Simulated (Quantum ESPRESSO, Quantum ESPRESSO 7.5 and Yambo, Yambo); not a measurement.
# MoSeS (2H monolayer (Janus)): G0W0 with Yambo, start to end

Wanted: ground state, empty states, screening and self-energy for MoSeS (2H monolayer (Janus)).

Program: Quantum ESPRESSO 7.5 and Yambo 5.3.0. Level of theory: PBE and many-body steps on it, plane waves. Results are calculated unless marked as measured.

**What was measured.**

- Gap 1.755 eV: optical gap, A-exciton transition energy from PL; photoluminescence; 77 K; monolayer (exfoliated MoSe2 monolayer thermally sulfurized at 800 C) on SiO2/Si (“Lifetime of Excitons in Janus Monolayer MoSSe Prepared from Exfoliated MoSe2”, 2021, arxiv:2112.11211).

## (1) The starting structure

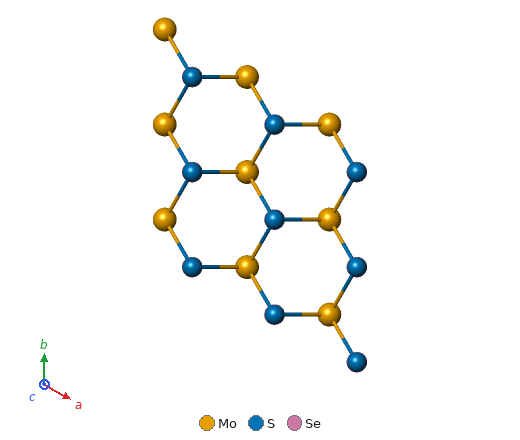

Start, viewed from above; molybdenum orange, sulfur blue, selenium pink. 3×3×1 cells are drawn.

The cell holds 3 atoms: 1 Mo, 1 S and 1 Se. Its edges and angles: a = 3.252 Å, b = 3.252 Å, c = 16.000 Å, α = 90.0°, β = 90.0°, γ = 120.0°. Vacuum lies along c.

As a file:

```cif
data_structure
_symmetry_space_group_name_H-M 'P 1'
_symmetry_Int_Tables_number 1
_cell_length_a 3.2521
_cell_length_b 3.2521
_cell_length_c 16.0000
_cell_angle_alpha 90.000
_cell_angle_beta 90.000
_cell_angle_gamma 120.000
_cell_volume 146.55
loop_
_atom_site_label
_atom_site_type_symbol
_atom_site_fract_x
_atom_site_fract_y
_atom_site_fract_z
_atom_site_occupancy
Mo1 Mo 0.33333 0.66667 0.50369 1
S2 S 0.66667 0.33333 0.59919 1
Se3 Se 0.66667 0.33333 0.39712 1
```

The structure was relaxed with PBE. The runs that relaxed it are not among those shown.

## (2) Ground state

This step: Quantum ESPRESSO 7.5; DFT, PBE with spin-orbit coupling, plane waves, norm-conserving pseudopotentials.

The ground-state density comes first.

The input, pw.in:

```
&control
  calculation = 'scf'
  prefix = 'x'
  outdir = 'o'
  pseudo_dir = 'pseudo'
/
&system
  ibrav = 0
  nat = 3
  ntyp = 3
  ecutwfc = 104.0
  nbnd = 54
  force_symmorphic = .true.
  noncolin = .true.
  lspinorb = .true.
/
&electrons
  conv_thr = 1e-10
  electron_maxstep = 80
  mixing_beta = 0.5
/
ATOMIC_SPECIES
  Mo 95.95 Mo.upf
  S 32.06 S.upf
  Se 78.971 Se.upf
CELL_PARAMETERS angstrom
  3.2520931010 -0.0000000003 0.0000000000
  -1.6260465503 2.8163952411 0.0000000000
  0.0000000000 0.0000000000 16.0000000000
ATOMIC_POSITIONS crystal
  Mo 0.3333333333 0.6666666667 0.5036921124
  S 0.6666666667 0.3333333333 0.5991880440
  Se 0.6666666667 0.3333333333 0.3971198436
K_POINTS automatic
  12 12 1 0 0 0
```

On the command line:

```
$ OMP_NUM_THREADS=1 mpirun -n 4 pw.x -nk 4 -in pw.in > pw.out
```

Log:

```text
Program PWSCF v.7.5 starts

     This program is part of the open-source Quantum ESPRESSO suite
     for quantum simulation of materials; please cite
         "P. Giannozzi et al., J. Phys.:Condens. Matter 21 395502 (2009);
         "P. Giannozzi et al., J. Phys.:Condens. Matter 29 465901 (2017);
         "P. Giannozzi et al., J. Chem. Phys. 152 154105 (2020);
     in publications or presentations arising from this work. More details at
     Message from routine setup:
     using ibrav=0 with symmetry is DISCOURAGED, use correct ibrav instead

     G-vector sticks info

     bravais-lattice index     =            0
     lattice parameter (alat)  =       6.1456  a.u.
     unit-cell volume          =     988.9473 (a.u.)^3
     number of atoms/cell      =            3
     number of atomic types    =            3
     number of electrons       =        44.00
     number of Kohn-Sham states=           54
     kinetic-energy cutoff     =     104.0000  Ry
     charge density cutoff     =     416.0000  Ry
     scf convergence threshold =      1.0E-10
     mixing beta               =       0.5000
     number of iterations used =            8  plain     mixing
     Exchange-correlation= PBE
                           (   1   4   3   4   0   0   0)
     Non magnetic calculation with spin-orbit

     celldm(1)=   6.145565  celldm(2)=   0.000000  celldm(3)=   0.000000
     celldm(4)=   0.000000  celldm(5)=   0.000000  celldm(6)=   0.000000

     crystal axes: (cart. coord. in units of alat)
               a(1) = (   1.000000  -0.000000   0.000000 )
               a(2) = (  -0.500000   0.866025   0.000000 )
               a(3) = (   0.000000   0.000000   4.919908 )

     reciprocal axes: (cart. coord. in units 2 pi/alat)
               b(1) = (  1.000000  0.577350 -0.000000 )
               b(2) = (  0.000000  1.154701 -0.000000 )
               b(3) = ( -0.000000 -0.000000  0.203256 )
     Pseudo is Norm-conserving + core correction, Zval = 14.0
     Generated using ONCVPSP code by D. R. Hamann
     Using radial grid of 1640 points, 10 beta functions with:
     Pseudo is Norm-conserving + core correction, Zval =  6.0
     Generated using ONCVPSP code by D. R. Hamann
     Using radial grid of 1146 points, 10 beta functions with:
     Pseudo is Norm-conserving + core correction, Zval = 24.0
     Generated using ONCVPSP code by D. R. Hamann
     Using radial grid of 1214 points, 10 beta functions with:
     Mo               14.00    95.95000     Mo( 1.00)
     S                 6.00    32.06000     S ( 1.00)
     Se               24.00    78.97100     Se( 1.00)

      6 Sym. Ops. (no inversion) found

   Cartesian axes

     site n.     atom                  positions (alat units)
         1        Mo     tau(   1) = (  -0.0000000   0.5773503   2.4781190  )
         2        S      tau(   2) = (   0.5000000   0.2886751   2.9479503  )
         3        Se     tau(   3) = (   0.5000000   0.2886751   1.9537932  )

     number of k points=    19
                       cart. coord. in units 2pi/alat
        k(    1) = (   0.0000000   0.0000000   0.0000000), wk =   0.0069444
        k(    2) = (   0.0000000   0.0962250   0.0000000), wk =   0.0416667
        k(    3) = (   0.0000000   0.1924501   0.0000000), wk =   0.0416667
        k(    4) = (   0.0000000   0.2886751   0.0000000), wk =   0.0416667
        k(    5) = (   0.0000000   0.3849002   0.0000000), wk =   0.0416667
        k(    6) = (   0.0000000   0.4811252   0.0000000), wk =   0.0416667
        k(    7) = (  -0.0000000  -0.5773503   0.0000000), wk =   0.0208333
        k(    8) = (   0.0833333   0.1443376   0.0000000), wk =   0.0416667
        k(    9) = (   0.0833333   0.2405626   0.0000000), wk =   0.0833333
        k(   10) = (   0.0833333   0.3367877   0.0000000), wk =   0.0833333
     [... 7 further rows ...]
        k(   18) = (   0.2500000   0.5292377   0.0000000), wk =   0.0833333
        k(   19) = (   0.3333333   0.5773503   0.0000000), wk =   0.0138889

     Dense  grid:   141473 G-vectors     FFT dimensions: (  40,  40, 200)

     Initial potential from superposition of free atoms

     starting charge      43.9985, renormalised to      44.0000
     Starting wfcs are   54 randomized atomic wfcs

     per-process dynamical memory:   329.0 Mb

     Self-consistent Calculation

     iteration #  1     ecut=   104.00 Ry     beta= 0.50

     Threshold (ethr) on eigenvalues was too large:
     Diagonalizing with lowered threshold

     total energy              =    -839.06193273 Ry
     estimated scf accuracy    <       0.39717455 Ry

     iteration #  2     ecut=   104.00 Ry     beta= 0.50

     total energy              =    -838.97952009 Ry
     estimated scf accuracy    <       1.63580829 Ry

     iteration #  3     ecut=   104.00 Ry     beta= 0.50

     total energy              =    -839.22107728 Ry
     estimated scf accuracy    <       0.04596949 Ry

     iteration #  4     ecut=   104.00 Ry     beta= 0.50

     total energy              =    -839.22422110 Ry
     estimated scf accuracy    <       0.00276406 Ry

     iteration #  5     ecut=   104.00 Ry     beta= 0.50

     total energy              =    -839.22473359 Ry
     estimated scf accuracy    <       0.00115923 Ry

     iteration #  6     ecut=   104.00 Ry     beta= 0.50

     total energy              =    -839.22472403 Ry
     estimated scf accuracy    <       0.00055477 Ry

     iteration #  7     ecut=   104.00 Ry     beta= 0.50

     total energy              =    -839.22479170 Ry
     estimated scf accuracy    <       0.00000462 Ry

     iteration #  8     ecut=   104.00 Ry     beta= 0.50

     total energy              =    -839.22479314 Ry
     estimated scf accuracy    <       0.00000039 Ry

     iteration #  9     ecut=   104.00 Ry     beta= 0.50

     total energy              =    -839.22479323 Ry
     estimated scf accuracy    <       0.00000008 Ry

     iteration # 10     ecut=   104.00 Ry     beta= 0.50

     total energy              =    -839.22479324 Ry
     estimated scf accuracy    <       0.00000001 Ry

     iteration # 11     ecut=   104.00 Ry     beta= 0.50

     total energy              =    -839.22479325 Ry
     estimated scf accuracy    <          5.2E-10 Ry

     iteration # 12     ecut=   104.00 Ry     beta= 0.50

     End of self-consistent calculation

          k = 0.0000 0.0000 0.0000 ( 17583 PWs)   bands (ev):

  -206.4936-206.4936-149.9711-149.9711-144.1186-144.1186-144.0808-144.0808
   -59.6542 -59.6542 -46.7768 -46.7768 -46.7304 -46.7304 -45.8928 -45.8928
   -45.8531 -45.8531 -45.8331 -45.8331 -35.3991 -35.3991 -32.9621 -32.9621
   -32.8285 -32.8285 -13.0194 -13.0194 -11.7370 -11.7370  -4.2904  -4.2904
    -1.3213  -1.3213  -1.2852  -1.2852  -0.7391  -0.7391  -0.1002  -0.1002
     0.0290   0.0290   1.1605   1.1605   3.8950   3.8950   3.9954   3.9954
     4.1964   4.1964   4.3881   4.3881   5.7401   5.7401

          k = 0.0000 0.0962 0.0000 ( 17629 PWs)   bands (ev):

  -206.4936-206.4936-149.9711-149.9711-144.1186-144.1186-144.0808-144.0808
   -59.6523 -59.6523 -46.7767 -46.7767 -46.7305 -46.7303 -45.8926 -45.8926
   -45.8531 -45.8531 -45.8331 -45.8329 -35.4046 -35.4044 -32.9644 -32.9640
   -32.8419 -32.8418 -12.9248 -12.9205 -11.6939 -11.6852  -4.1801  -4.1716
    -1.5761  -1.5536  -1.2335  -1.2218  -1.0192  -0.8928  -0.2155  -0.1726
     0.0349   0.1238   1.1119   1.1320   3.7371   3.7707   3.8953   3.8964
     4.0299   4.0612   4.2401   4.2600   5.9095   5.9191

          k = 0.0000 0.1925 0.0000 ( 17639 PWs)   bands (ev):

  -206.4936-206.4936-149.9711-149.9711-144.1186-144.1186-144.0808-144.0808
   -59.6472 -59.6472 -46.7764 -46.7764 -46.7305 -46.7302 -45.8921 -45.8921
   -45.8532 -45.8532 -45.8330 -45.8327 -35.4197 -35.4194 -32.9733 -32.9723
   -32.8751 -32.8749 -12.6504 -12.6420 -11.5628 -11.5468  -3.8876  -3.8679
    -2.1241  -2.1043  -1.5386  -1.4467  -1.0960  -1.0808  -0.4177  -0.4080
    -0.0097   0.0956   0.9054   0.9261   3.2716   3.2799   3.6714   3.7376
     3.7965   3.8221   4.5157   4.5170   6.3154   6.3247

          k = 0.0000 0.2887 0.0000 ( 17659 PWs)   bands (ev):

     [... further k-points ...]

     highest occupied, lowest unoccupied level (ev):     1.2342    2.7060

!    total energy              =    -839.22479325 Ry
     estimated scf accuracy    <          4.6E-11 Ry

     The total energy is the sum of the following terms:
     one-electron contribution =   -2617.34443898 Ry
     hartree contribution      =    1277.44439522 Ry
     xc contribution           =     -84.67498220 Ry
     ewald contribution        =     585.35023271 Ry

     convergence has been achieved in  12 iterations

     XML data file, charge density, pseudopotentials, collected wavefunctions

=------------------------------------------------------------------------------=
   JOB DONE.
=------------------------------------------------------------------------------=
```

The job ended after 3.9 min (4 MPI ranks of Arm Neoverse V1, shared host; peak memory 2.1 GiB; 15 min of CPU time).

This step gave:

- total energy: -11418.2350 eV
- gap: 1.472 eV
- k of the valence top: 0.3333, 0.3333, 0
- k of the conduction bottom: 0.3333, 0.3333, 0
- least direct gap: 1.472 eV

The gap is direct, at (0.333, 0.333, 0.000).

## (3) Bands along the symmetry lines

The cheap functional maps the bands first; the places of the edges decide which points the dearer methods must see.

The input, pw.in:

```
&control
  calculation = 'bands'
  prefix = 'x'
  outdir = 'o'
  pseudo_dir = 'pseudo'
/
&system
  ibrav = 0
  nat = 3
  ntyp = 3
  ecutwfc = 104.0
  nbnd = 56
  force_symmorphic = .true.
  noncolin = .true.
  lspinorb = .true.
/
&electrons
  conv_thr = 1e-9
  electron_maxstep = 80
  diago_full_acc = .true.
  diago_thr_init = 5e-6
/
ATOMIC_SPECIES
  Mo 95.95 Mo.upf
  S 32.06 S.upf
  Se 78.971 Se.upf
CELL_PARAMETERS angstrom
  3.2520931010 -0.0000000003 0.0000000000
  -1.6260465503 2.8163952411 0.0000000000
  0.0000000000 0.0000000000 16.0000000000
ATOMIC_POSITIONS crystal
  Mo 0.3333333333 0.6666666667 0.5036921124
  S 0.6666666667 0.3333333333 0.5991880440
  Se 0.6666666667 0.3333333333 0.3971198436
K_POINTS crystal
  25
  0.00000000 0.00000000 0.00000000 1
  0.06250000 0.00000000 0.00000000 1
  0.12500000 0.00000000 0.00000000 1
  0.18750000 0.00000000 0.00000000 1
  0.25000000 0.00000000 0.00000000 1
  0.31250000 0.00000000 0.00000000 1
  0.37500000 0.00000000 0.00000000 1
  0.43750000 0.00000000 0.00000000 1
  0.50000000 0.00000000 0.00000000 1
  0.47916667 0.04166667 0.00000000 1
  0.45833333 0.08333333 0.00000000 1
  0.43750000 0.12500000 0.00000000 1
  0.41666666 0.16666666 0.00000000 1
  0.39583333 0.20833333 0.00000000 1
  0.37500000 0.25000000 0.00000000 1
  0.35416666 0.29166666 0.00000000 1
  0.33333333 0.33333333 0.00000000 1
  0.29166666 0.29166666 0.00000000 1
  0.25000000 0.25000000 0.00000000 1
  0.20833333 0.20833333 0.00000000 1
  0.16666666 0.16666666 0.00000000 1
  0.12500000 0.12500000 0.00000000 1
  0.08333333 0.08333333 0.00000000 1
  0.04166667 0.04166667 0.00000000 1
  0.00000000 0.00000000 0.00000000 1
```

Log:

```text
[banner, memory and clock lines left out]
Program PWSCF v.7.5 starts

     Atomic positions and unit cell read from directory:
     o/x.save/

     Message from routine setup:
     using ibrav=0 with symmetry is DISCOURAGED, use correct ibrav instead

     G-vector sticks info

     bravais-lattice index     =            0
     lattice parameter (alat)  =       6.1456  a.u.
     unit-cell volume          =     988.9473 (a.u.)^3
     number of atoms/cell      =            3
     number of atomic types    =            3
     number of electrons       =        44.00
     number of Kohn-Sham states=           56
     kinetic-energy cutoff     =     104.0000  Ry
     charge density cutoff     =     416.0000  Ry
     Exchange-correlation= PBE
                           (   1   4   3   4   0   0   0)
     Non magnetic calculation with spin-orbit

     celldm(1)=   6.145565  celldm(2)=   0.000000  celldm(3)=   0.000000
     celldm(4)=   0.000000  celldm(5)=   0.000000  celldm(6)=   0.000000

     crystal axes: (cart. coord. in units of alat)
               a(1) = (   1.000000  -0.000000   0.000000 )
               a(2) = (  -0.500000   0.866025   0.000000 )
               a(3) = (   0.000000   0.000000   4.919908 )

     reciprocal axes: (cart. coord. in units 2 pi/alat)
               b(1) = (  1.000000  0.577350 -0.000000 )
               b(2) = (  0.000000  1.154701 -0.000000 )
               b(3) = ( -0.000000 -0.000000  0.203256 )
     Pseudo is Norm-conserving + core correction, Zval = 14.0
     Generated using ONCVPSP code by D. R. Hamann
     Using radial grid of 1640 points, 10 beta functions with:
     Pseudo is Norm-conserving + core correction, Zval =  6.0
     Generated using ONCVPSP code by D. R. Hamann
     Using radial grid of 1146 points, 10 beta functions with:
     Pseudo is Norm-conserving + core correction, Zval = 24.0
     Generated using ONCVPSP code by D. R. Hamann
     Using radial grid of 1214 points, 10 beta functions with:
     Mo               14.00    95.95000     Mo( 1.00)
     S                 6.00    32.06000     S ( 1.00)
     Se               24.00    78.97100     Se( 1.00)

      6 Sym. Ops. (no inversion) found

   Cartesian axes

     site n.     atom                  positions (alat units)
         1        Mo     tau(   1) = (  -0.0000000   0.5773503   2.4781190  )
         2        S      tau(   2) = (   0.5000000   0.2886751   2.9479503  )
         3        Se     tau(   3) = (   0.5000000   0.2886751   1.9537932  )

     number of k points=    25
                       cart. coord. in units 2pi/alat
        k(    1) = (   0.0000000   0.0000000   0.0000000), wk =   0.0400000
        k(    2) = (   0.0625000   0.0360844   0.0000000), wk =   0.0400000
        k(    3) = (   0.1250000   0.0721688   0.0000000), wk =   0.0400000
[...]
[... 13 further rows ...]
        k(   24) = (   0.0416667   0.0721688   0.0000000), wk =   0.0400000
        k(   25) = (   0.0000000   0.0000000   0.0000000), wk =   0.0400000

     Dense  grid:   141473 G-vectors     FFT dimensions: (  40,  40, 200)

     The potential is recalculated from file :
     o/x.save/charge-density

     Starting wfcs are   54 randomized atomic wfcs +    2 random wfcs

     Band Structure Calculation

     End of band structure calculation

          k = 0.0000 0.0000 0.0000 ( 17583 PWs)   bands (ev):

  -206.4935-206.4935-149.9711-149.9711-144.1185-144.1185-144.0808-144.0808
   -59.6541 -59.6541 -46.7768 -46.7768 -46.7304 -46.7304 -45.8928 -45.8928
   -45.8531 -45.8531 -45.8330 -45.8330 -35.3990 -35.3990 -32.9620 -32.9620
   -32.8284 -32.8284 -13.0194 -13.0194 -11.7370 -11.7370  -4.2904  -4.2904
[...]
k = 0.0625 0.0361 0.0000 ( 17625 PWs)   bands (ev):

  -206.4935-206.4935-149.9711-149.9711-144.1185-144.1185-144.0808-144.0808
[...]
k = 0.1250 0.0722 0.0000 ( 17645 PWs)   bands (ev):

  -206.4935-206.4935-149.9711-149.9711-144.1185-144.1185-144.0808-144.0808
[...]
k = 0.0417 0.0722 0.0000 ( 17632 PWs)   bands (ev):

  -206.4935-206.4935-149.9711-149.9711-144.1185-144.1185-144.0808-144.0808
[...]
k = 0.0000 0.0000 0.0000 ( 17583 PWs)   bands (ev):

  -206.4935-206.4935-149.9711-149.9711-144.1185-144.1185-144.0808-144.0808
[...]
0.0290   0.0290   1.1605   1.1605   3.8950   3.8950   3.9954   3.9954
     4.1964   4.1964   4.3882   4.3882   5.7401   5.7401   6.5039   6.5039

     XML data file, pseudopotentials, collected wavefunctions
```

Run time: 83 s. Hardware: 4 MPI ranks; peak memory 1.2 GiB.

Numbers from this step:

```
gap                        : 1.472 eV
k of the valence top       : 0.3333, 0.3333, 0
k of the conduction bottom : 0.3333, 0.3333, 0
least direct gap           : 1.472 eV
```

The gap is 1.472 eV, as in the run before at this level.

The electronic bands at the labelled points (eV, zero at the top of the highest filled band):

| point | band 41 | band 42 | band 43 | band 44 | band 45 | band 46 | band 47 | band 48 |
| --- | --- | --- | --- | --- | --- | --- | --- | --- |
| Γ | -1.21 | -1.21 | -0.07 | -0.07 | 2.66 | 2.66 | 2.76 | 2.76 |
| M | -0.85 | -0.85 | -0.68 | -0.68 | 1.98 | 1.98 | 2.42 | 2.42 |
| K | -2.18 | -2.16 | -0.17 | 0.00 | 1.47 | 1.49 | 2.75 | 2.77 |
| Γ | -1.21 | -1.21 | -0.07 | -0.07 | 2.66 | 2.66 | 2.76 | 2.76 |

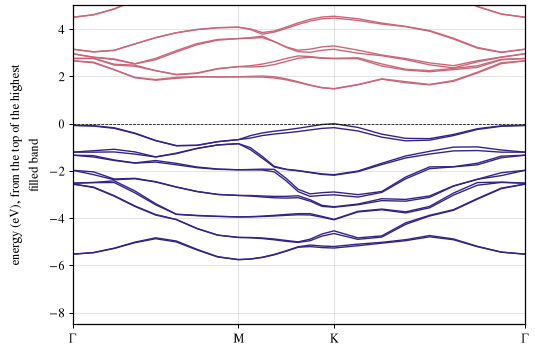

Electronic bands along the path; lines of filled and empty bands in two colours.

(Part 1 of 3 ends here.)

[Paths, hosts, dates, memory and timing lines, banners, echoed tables and standing remarks are left out of the program output.]

[Logs are printed without paths, hosts, clocks, repeated set-up lines and the standing remarks that a program may print on its own settings, such as how far it seeks lower states.]

[Runs of the session that timed out or met a known fault of the program may be left out.]

[Hosts, paths, dates, database ids (printed as entryN), source tags and the programs' standing remarks are cut or masked in the printed files.]
